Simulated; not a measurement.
# SiNH5 (singlet): a spread of methods, bases and active spaces at distance N1–H4 along a hydrogen transfer = 1.012 Å

Aim: run SiNH5 (singlet) at one geometry under a spread of methods, basis sets, frozen cores, active spaces and options, and see what each costs and gives.

Program: an electronic-structure code, Gaussian basis. Level of theory: the settings change from run to run. These are calculated values, not measurements.

### 1 The system

The geometry derives from fragments relaxed apart (PBE0/def2-TZVP) and kept rigid, so it is no stationary point. A hydrogen atom is moved between rigid fragments.

7 atoms, charge 0, spin multiplicity 1.

Atoms are counted from 1 here; the program's logs count them from 0.

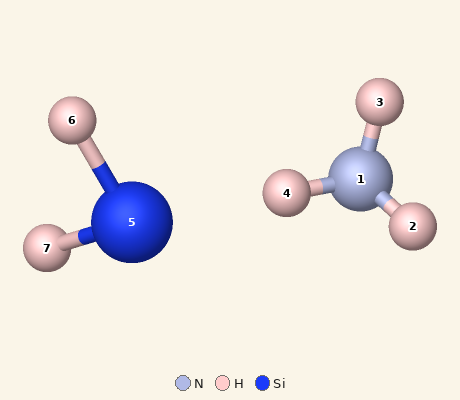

The geometry (nitrogen light blue, hydrogen pink, silicon blue); atoms are numbered from 1 in the order of the file.

### 2 BCCD(T) on RHF/cc-pVDZ

Contents of in.yaml:

```yaml
crystal:
  periodic: [false, false, false]
  atoms:
    - {symbol: N, position_ang: [-2.036689, 0.025300, -0.018825]}
    - {symbol: H, position_ang: [-2.333969, 0.993134, -0.018825]}
    - {symbol: H, position_ang: [-2.333968, -0.376999, 0.861435]}
    - {symbol: H, position_ang: [-1.024229, 0.025300, -0.018825]}
    - {symbol: Si, position_ang: [1.097311, 0.025300, -0.018825]}
    - {symbol: H, position_ang: [1.709491, -0.848984, 1.071187]}
    - {symbol: H, position_ang: [1.709491, -0.848984, -1.108837]}
basis:
  gaussian: {orbitals: cc-pVDZ}
magnetization: {spin_polarized: false}
correlation: {method: bccd_t, electrons: all}
scf: {lower_state_search: full}
```

The run is started by

```sh
$ dft run in.yaml --threads 1 --pin off --events-out ev --progress --plain --max-ram 2393MiB
```

What it wrote:

```text
Functional definition: HF
  name "HF"
  cite "Fock, Z. Phys. 61, 126 (1930) doi:10.1007/BF01340294"
  parent pbe
  exchange = exact_x
  correlation = 0
534 factors; integrals over basis functions are off by at most 1.3e-3 eV
mean field evaluation 1: about -9418.4129 eV, gradient 2.9e1 eV
mean field evaluation 2: about -9418.4144 eV, gradient 2.9e1 eV
mean field evaluation 4: about -9420.5047 eV, gradient 2.2e0 eV
mean field evaluation 8: about -9420.5406 eV, gradient 5.3e-3 eV
mean field evaluation 16: about -9420.5366 eV, gradient 2.6e-1 eV
mean field -9420.54057993 eV, -346.1984808405 hartree, gradient 5.8e-6 eV, S^2 0.000000; 0 other end points of the search recorded, 0 dependent functions left out; unrestricted orbitals would lower it
reference -9420.54057993 eV, -346.1984808405 hartree; 13, 13 occupied and 44, 44 virtual orbitals, 534 factors
second order -7.89910403 eV of doubles, -0.00000000 eV of singles
cycle   1  -8.68641312 eV  change   -7.9e-1 eV  update   7.3e-2
cycle   2  -9.01195537 eV  change   -3.3e-1 eV  update   2.8e-2
cycle   3  -9.04032001 eV  change   -2.8e-2 eV  update   1.1e-2
cycle   4  -9.03756186 eV  change    2.8e-3 eV  update   4.7e-3
cycle   5  -9.03723438 eV  change    3.3e-4 eV  update   2.0e-3
cycle   6  -9.03709481 eV  change    1.4e-4 eV  update   7.9e-4
cycle   7  -9.03681258 eV  change    2.8e-4 eV  update   3.4e-4
cycle   8  -9.03682380 eV  change   -1.1e-5 eV  update   1.6e-4
cycle   9  -9.03688123 eV  change   -5.7e-5 eV  update   7.5e-5
cycle  10  -9.03686298 eV  change    1.8e-5 eV  update   3.9e-5
cycle  11  -9.03686656 eV  change   -3.6e-6 eV  update   2.1e-5
perturbative correction -0.20750547 eV, -0.0076256854 hartree
Total energy: -9429.78495195 eV, -346.5382052464 hartree
```

It took 6 s on 1 thread of Intel Xeon Platinum 8488C, shared host.

From the report: correlation -9.2444 eV; largest double amplitude 0.09.

### 3 CASCI(2,2)/STO-3G

Edit in.yaml of step 2 so:

```diff
@@ -11,5 +11,4 @@
 basis:
-  gaussian: {orbitals: cc-pVDZ}
-magnetization: {spin_polarized: false}
-correlation: {method: bccd_t, electrons: all}
-scf: {lower_state_search: full}
+  gaussian: {orbitals: STO-3G}
+correlation: {active_space: {window: {electrons: 2, orbitals: 2}, fixed_orbitals: true, states: [{multiplicity: 1, weights: [1, 0.5]}]}}
+output: {forces: true}
```

Launched as before.

What it wrote (excerpt; [...] marks lines left out):

```text
Functional definition: HF
  name "HF"
  cite "Fock, Z. Phys. 61, 126 (1930) doi:10.1007/BF01340294"
  parent pbe
[...]
307 factors; integrals over basis functions are off by at most 3.2e-8 eV
[...]
mean field -9309.30975583 eV, -342.1108234498 hartree, gradient 1.8e-6 eV, S^2 0.000000; 0 other end points of the search recorded, 0 dependent functions left out
reference -9309.30975583 eV, -342.1108234498 hartree; 13, 13 occupied and 6, 6 virtual orbitals, 307 factors
state -9309.47250019 eV, -342.1168041950 hartree
state -9305.39230371 eV, -341.9668597398 hartree
[...]
Total energy: -9308.11243470 eV, -342.0668227099 hartree
Atom 0 at    -2.036689     0.025300    -0.018825 Å, force    -1.015602    -0.852686    -1.143535 eV/Å
Atom 1 at    -2.333969     0.993134    -0.018825 Å, force    -0.145800     0.831406     0.155451 eV/Å
Atom 2 at    -2.333968    -0.376999     0.861435 Å, force    -0.205061    -0.198034     0.837836 eV/Å
Atom 3 at    -1.024229     0.025300    -0.018825 Å, force     0.492636     0.230383     0.178337 eV/Å
Atom 4 at     1.097311     0.025300    -0.018825 Å, force     2.837666    -2.703195    -0.057897 eV/Å
Atom 5 at     1.709491    -0.848984     1.071187 Å, force    -0.983755     1.328472    -0.764545 eV/Å
Atom 6 at     1.709491    -0.848984    -1.108837 Å, force    -0.980084     1.363654     0.794353 eV/Å
Dipole moment:     0.187187     0.258817     0.274260 e Å
```

Wall time 0.53 s (1 thread of Intel Xeon Platinum 8488C, shared host).

From the report: 4 determinants; active occupations 1.64, 0.36.

### 4 CISD/cc-pVDZ

Edit in.yaml of step 3 so:

```diff
@@ -11,4 +11,4 @@
 basis:
-  gaussian: {orbitals: STO-3G}
-correlation: {active_space: {window: {electrons: 2, orbitals: 2}, fixed_orbitals: true, states: [{multiplicity: 1, weights: [1, 0.5]}]}}
-output: {forces: true}
+  gaussian: {orbitals: cc-pVDZ}
+correlation: {active_space: {ras: {orbitals: [7, 0, 44], electrons: 14, max_holes: 2, max_particles: 2}, fixed_orbitals: true}}
+scf: {lower_state_search: off}
```

Launched as before.

What it wrote:

```text
Functional definition: HF
  name "HF"
  cite "Fock, Z. Phys. 61, 126 (1930) doi:10.1007/BF01340294"
  parent pbe
  exchange = exact_x
  correlation = 0
these checks for a lower state are left out or cut short: stability, starts, cluster_reference, orbital_swaps, neighbouring_geometries, increment
534 factors; integrals over basis functions are off by at most 1.3e-3 eV
mean field evaluation 1: about -9418.4129 eV, gradient 2.9e1 eV
mean field evaluation 2: about -9418.4144 eV, gradient 2.9e1 eV
mean field evaluation 4: about -9420.5047 eV, gradient 2.2e0 eV
mean field evaluation 8: about -9420.5406 eV, gradient 5.3e-3 eV
mean field -9420.54057993 eV, -346.1984808405 hartree, gradient 5.8e-6 eV, S^2 0.000000; 0 other end points of the search recorded, 0 dependent functions left out
reference -9420.54057993 eV, -346.1984808405 hartree; 13, 13 occupied and 44, 44 virtual orbitals, 534 factors
state -9428.48321771 eV, -346.4903673954 hartree
Total energy: -9428.48321771 eV, -346.4903673954 hartree
Checks for a lower state left out: stability, starts, cluster_reference, orbital_swaps, neighbouring_geometries, increment
```

It took 8 s on 1 thread of Intel Xeon Platinum 8488C, shared host.

From the report: 135,213 determinants.

### 5 BCCD on UHF/6-31G*

Edit in.yaml of step 4 so:

```diff
@@ -11,4 +11,6 @@
 basis:
-  gaussian: {orbitals: cc-pVDZ}
-correlation: {active_space: {ras: {orbitals: [7, 0, 44], electrons: 14, max_holes: 2, max_particles: 2}, fixed_orbitals: true}}
+  gaussian: {orbitals: "6-31G*"}
+magnetization: {spin_polarized: true, initial_magnetization: 0}
+hamiltonian: {pseudopotentials: {relativity: none}}
+correlation: {method: bccd, electrons: outside_noble_gas}
 scf: {lower_state_search: off}
```

Same command.

What it wrote (excerpt; [...] marks lines left out):

```text
Functional definition: HF
  name "HF"
  cite "Fock, Z. Phys. 61, 126 (1930) doi:10.1007/BF01340294"
  parent pbe
[...]
461 factors; integrals over basis functions are off by at most 6.7e-4 eV
[...]
mean field -9419.70819230 eV, -346.1678911594 hartree, gradient 1.5e-6 eV, S^2 0.000000; 0 other end points of the search recorded, 0 dependent functions left out
6 core orbitals not correlated: weight in the atoms' cores, before any rotation towards them, 1.000 or more for the frozen orbitals, at most 0.000 for the correlated occupied ones
reference -9419.70819230 eV, -346.1678911594 hartree; 7, 7 occupied and 31, 31 virtual orbitals, 461 factors
second order -6.63743829 eV of doubles, -0.00000000 eV of singles
cycle   1  -7.32968493 eV  change   -6.9e-1 eV  update   7.3e-2
[...]
cycle  12  -7.68420519 eV  change    1.1e-6 eV  update   9.8e-6
Total energy: -9427.39239749 eV, -346.4502804916 hartree
Checks for a lower state left out: stability, starts, cluster_reference, orbital_swaps, neighbouring_geometries, increment
```

Run time: 2.6 s. Hardware: 1 thread of Intel Xeon Platinum 8488C, shared host.

From the report: ⟨S²⟩ of the determinant 0.000 (pure singlet: 0.00); correlation -7.6842 eV; largest double amplitude 0.09.

### 6 CCSDTQ on RHF/STO-3G

Edit in.yaml of step 5 so:

```diff
@@ -11,6 +11,5 @@
 basis:
-  gaussian: {orbitals: "6-31G*"}
-magnetization: {spin_polarized: true, initial_magnetization: 0}
-hamiltonian: {pseudopotentials: {relativity: none}}
-correlation: {method: bccd, electrons: outside_noble_gas}
-scf: {lower_state_search: off}
+  gaussian: {orbitals: STO-3G}
+magnetization: {spin_polarized: false}
+correlation: {method: ccsdtq, electrons: outside_noble_gas}
+accuracy: high
```

Same command.

What it wrote (excerpt; [...] marks lines left out):

```text
Functional definition: HF
  name "HF"
  cite "Fock, Z. Phys. 61, 126 (1930) doi:10.1007/BF01340294"
  parent pbe
[...]
313 factors; integrals over basis functions are off by at most 1.3e-8 eV
[...]
mean field -9309.30975583 eV, -342.1108234500 hartree, gradient 1.1e-8 eV, S^2 0.000000; 0 other end points of the search recorded, 0 dependent functions left out; unrestricted orbitals would lower it
6 core orbitals not correlated: weight in the atoms' cores, before any rotation towards them, 1.000 or more for the frozen orbitals, at most 0.000 for the correlated occupied ones
reference -9309.30975583 eV, -342.1108234500 hartree; 7, 7 occupied and 6, 6 virtual orbitals, 313 factors
second order -2.24718333 eV of doubles, -0.00000000 eV of singles
cycle   1  -2.88724467 eV  change   -6.4e-1 eV  update   6.8e-2
[...]
cycle  31  -3.27325032 eV  change   3.1e-10 eV  update  5.5e-10
Total energy: -9312.58300615 eV, -342.2311131804 hartree
```

Run time: 13 s. Hardware: 1 thread of Intel Xeon Platinum 8488C, shared host.

From the report: correlation -3.2733 eV; T1 0.007; largest double amplitude 0.12.

### 7 HF/def2-mTZVP

Edit in.yaml of step 6 so:

```diff
@@ -11,5 +11,6 @@
 basis:
-  gaussian: {orbitals: STO-3G}
+  gaussian: {orbitals: def2-mTZVP}
 magnetization: {spin_polarized: false}
-correlation: {method: ccsdtq, electrons: outside_noble_gas}
-accuracy: high
+hamiltonian: {xc: hf}
+scf: {lower_state_search: full}
+output: {orbitals: {seedname: orbitals}}
```

Same command.

What it wrote:

```text
Functional definition: HF
  name "HF"
  cite "Fock, Z. Phys. 61, 126 (1930) doi:10.1007/BF01340294"
  parent pbe
  exchange = exact_x
  correlation = 0
519 factors; integrals over basis functions are off by at most 1.1e-3 eV
mean field evaluation 1: about -9418.1550 eV, gradient 3.3e1 eV
mean field evaluation 2: about -9418.1559 eV, gradient 3.3e1 eV
mean field evaluation 4: about -9420.7463 eV, gradient 2.4e0 eV
mean field evaluation 8: about -9420.7899 eV, gradient 3.1e-1 eV
mean field -9420.79285502 eV, -346.2077517793 hartree, gradient 4.4e-5 eV, S^2 0.000000; 0 other end points of the search recorded, 0 dependent functions left out
reference -9420.79285502 eV, -346.2077517793 hartree; 13, 13 occupied and 43, 43 virtual orbitals, 519 factors
Total energy: -9420.79285502 eV, -346.2077517793 hartree
```

It took 0.72 s on 1 thread of Intel Xeon Platinum 8488C, shared host.

### 8 BCCD on UHF/6-31G*

Edit in.yaml of step 7 so:

```diff
@@ -11,6 +11,5 @@
 basis:
-  gaussian: {orbitals: def2-mTZVP}
-magnetization: {spin_polarized: false}
-hamiltonian: {xc: hf}
-scf: {lower_state_search: full}
-output: {orbitals: {seedname: orbitals}}
+  gaussian: {orbitals: "6-31G*"}
+magnetization: {spin_polarized: true, initial_magnetization: 0}
+correlation: {method: bccd, electrons: outside_noble_gas, diis_vectors: 12}
+scf: {lower_state_search: off}
```

Launched as before.

What it wrote (excerpt; [...] marks lines left out):

```text
Functional definition: HF
  name "HF"
  cite "Fock, Z. Phys. 61, 126 (1930) doi:10.1007/BF01340294"
  parent pbe
[...]
461 factors; integrals over basis functions are off by at most 6.7e-4 eV
[...]
mean field -9419.70819230 eV, -346.1678911594 hartree, gradient 1.5e-6 eV, S^2 0.000000; 0 other end points of the search recorded, 0 dependent functions left out
6 core orbitals not correlated: weight in the atoms' cores, before any rotation towards them, 1.000 or more for the frozen orbitals, at most 0.000 for the correlated occupied ones
reference -9419.70819230 eV, -346.1678911594 hartree; 7, 7 occupied and 31, 31 virtual orbitals, 461 factors
second order -6.63743829 eV of doubles, -0.00000000 eV of singles
cycle   1  -7.32968493 eV  change   -6.9e-1 eV  update   7.3e-2
[...]
cycle  12  -7.68420978 eV  change   -1.8e-6 eV  update   8.9e-6
Total energy: -9427.39240208 eV, -346.4502806604 hartree
Checks for a lower state left out: stability, starts, cluster_reference, orbital_swaps, neighbouring_geometries, increment
```

Run time: 2.8 s. Hardware: 1 thread of Intel Xeon Platinum 8488C, shared host.

From the report: ⟨S²⟩ of the determinant 0.000 (pure singlet: 0.00); correlation -7.6842 eV; largest double amplitude 0.09.

### 9 CASSCF(4,8)/6-31G*

Edit in.yaml of step 8 so:

```diff
@@ -12,4 +12,2 @@
   gaussian: {orbitals: "6-31G*"}
-magnetization: {spin_polarized: true, initial_magnetization: 0}
-correlation: {method: bccd, electrons: outside_noble_gas, diis_vectors: 12}
-scf: {lower_state_search: off}
+correlation: {active_space: {window: {electrons: 4, orbitals: 8}, states: [{multiplicity: 1, weights: [1, 1, 1]}], root: 2}}
```

Launched as before.

What it wrote:

```text
Functional definition: HF
  name "HF"
  cite "Fock, Z. Phys. 61, 126 (1930) doi:10.1007/BF01340294"
  parent pbe
  exchange = exact_x
  correlation = 0
816 factors; integrals over basis functions are off by at most 2.4e-7 eV
mean field evaluation 1: about -9417.8278 eV, gradient 2.8e1 eV
mean field evaluation 2: about -9417.8298 eV, gradient 2.8e1 eV
mean field evaluation 4: about -9419.6814 eV, gradient 2.1e0 eV
mean field evaluation 8: about -9419.7082 eV, gradient 2.3e-3 eV
mean field -9419.70820098 eV, -346.1678914786 hartree, gradient 3.0e-6 eV, S^2 0.000000; 0 other end points of the search recorded, 0 dependent functions left out
reference -9419.70820098 eV, -346.1678914786 hartree; 13, 13 occupied and 31, 31 virtual orbitals, 816 factors
state -9420.54372107 eV, -346.1985962755 hartree
state -9417.42874500 eV, -346.0841230164 hartree
state -9415.83644651 eV, -346.0256071262 hartree
Total energy: -9415.83644651 eV, -346.0256071262 hartree
```

Wall time 10 s (1 thread of Intel Xeon Platinum 8488C, shared host).

From the report: 784 determinants; active occupations 1.66, 1.57, 0.71, 0.03, 0.01, 0.01, 0.01, 0.01.

### 10 The runs in one table

```
                                     level         correlated  functions  energy (eV)    time
                    BCCD(T) on RHF/cc-pVDZ                all         57   -9429.7850     6 s
CASCI(2,2)/STO-3G (mean of several states)                            19   -9308.1124  0.53 s
                              CISD/cc-pVDZ  outside noble gas         57   -9428.4832     8 s
       BCCD on UHF/6-31G* (relativity set)  outside noble gas         44   -9427.3924   2.6 s
                      CCSDTQ on RHF/STO-3G  outside noble gas         19   -9312.5830    13 s
                             HF/def2-mTZVP                            56   -9420.7929  0.72 s
                        BCCD on UHF/6-31G*  outside noble gas         44   -9427.3924   2.8 s
 CASSCF(4,8)/6-31G* (root 2 of an average)                            44   -9415.8364    10 s
```

### 11 Summary of results

```
quantity                                               value
    runs                                                   8
quickest  CASCI(2,2)/STO-3G (mean of several states), 0.53 s
 slowest                          CCSDTQ on RHF/STO-3G, 13 s
```

What this shows: Total energies in different bases or with other cores can't be set against each other. CCSDTQ on RHF/STO-3G took 25 times as long as CASCI(2,2)/STO-3G (mean of several states).
